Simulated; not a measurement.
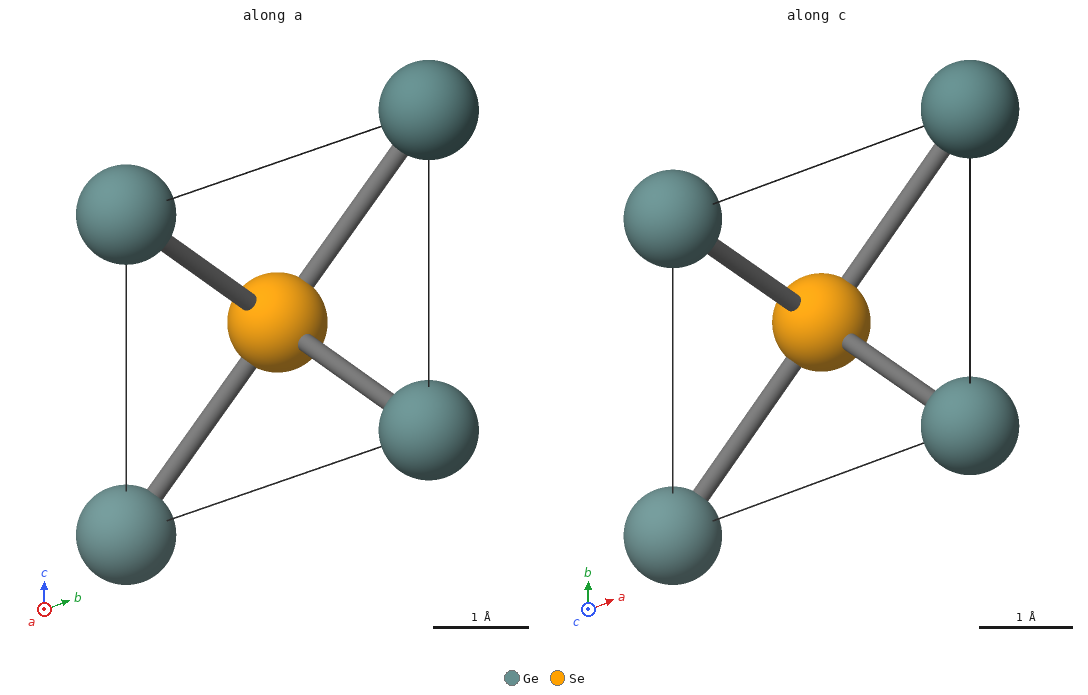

A ball-and-stick rendering, viewed along the a axis and along the c axis. The box is the simulation cell; atoms on or close to its faces, edges and corners are drawn wherever they repeat.

The calculation's input:
```yaml
crystal:
  lattice:
    - [0.0, 2.7663268504, 2.8084536552]
    - [2.7663268504, 0.0, 2.8084536552]
    - [2.7663268504, 2.7663268504, 0.0]
  atoms:
    - { symbol: Ge, position: [0.0, 0.0, 0.0] }
    - { symbol: Se, position: [0.5, 0.5, 0.5] }
basis:
  ecutwfc: 420
kpoints:
  mp_grid: { grid: [10, 10, 10] }
hamiltonian:
  xc: pbe
  dispersion: d3bj
scf:
  occupations: { method: gaussian, width: 0.03 }
output:
  forces: true
  stress: true
  eigenvalues: true
```
Run as:
```sh
dft run input.yaml --threads 1 --pin off --max-ram 1228MiB --backend cpu --events-out ev --progress --plain --runs-dir out
```

Computational set-up: DFT PBE+D3(BJ), scalar-relativistic, plane waves, PAW, 420 eV cutoff, k-grid 10×10×10, Gaussian smearing of 0.03 eV, no spin polarisation.

Is it conducting or gapped at this level?

Answer. A semiconductor at this level, with a gap of 0.25 eV on the k-mesh (the true edges may lie between mesh points, so the gap can be somewhat smaller).

What is the computed pressure?

Answer. The computed pressure is 0.8 GPa (compressed: it would expand). The stress isn't hydrostatic: its largest component is 1.8 GPa.

Origin of the cell: a structure listed in the Materials Project. The cell was then strained or its atoms displaced on purpose. It was run through an electronic-structure code as a DFT input.

The PBE+D3(BJ) single point behind this (2 atoms in its input) needed 2.4 s on one thread (processor not recorded). The program was a development build.
